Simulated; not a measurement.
# BeS: the dielectric function

BeS, cubic, space group F4̄3m (No. 216); a = 4.850 Å. The run used PBE, from independent transitions between the bands, on a mesh of 10 × 10 × 10 k-points, with Gaussian lines of 0.25 eV full width.

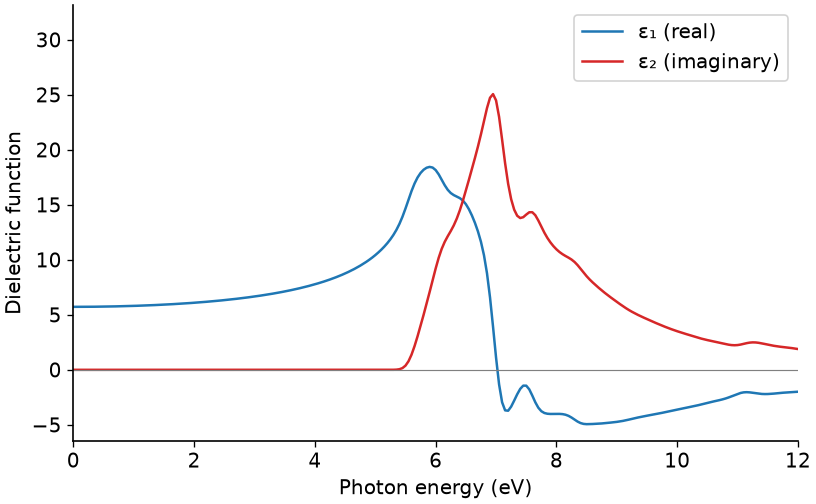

With the ions held still, the dielectric constant at zero frequency is 5.72; its root, 2.39, is the refractive index between the lattice vibrations and the gap. ε₂ is largest at 7.0 eV, where it reaches 25.1. ε₁ turns negative at 7.0 eV. The smallest vertical gap on the mesh is 5.65 eV.

Small bumps, above all near the onset, can be left over from the k-mesh. Excitons are missing, so measured absorption is stronger near its onset. Local fields are left out too. The smallest gap of all, 3.11 eV on the mesh, is indirect; the weak absorption that sets in there needs phonons and is missing here. PBE as a rule gives too small gaps, so direct absorption probably starts at a higher energy in the real crystal.

Unless a measurement is named, the values are calculated.

The run (SCF and optical response, PBE, BeS, 2 atoms, k-mesh 8×8×8, cutoff 420 eV, dense mesh 10×10×10) took 3 s on 4 threads of Arm Neoverse V1, shared host.
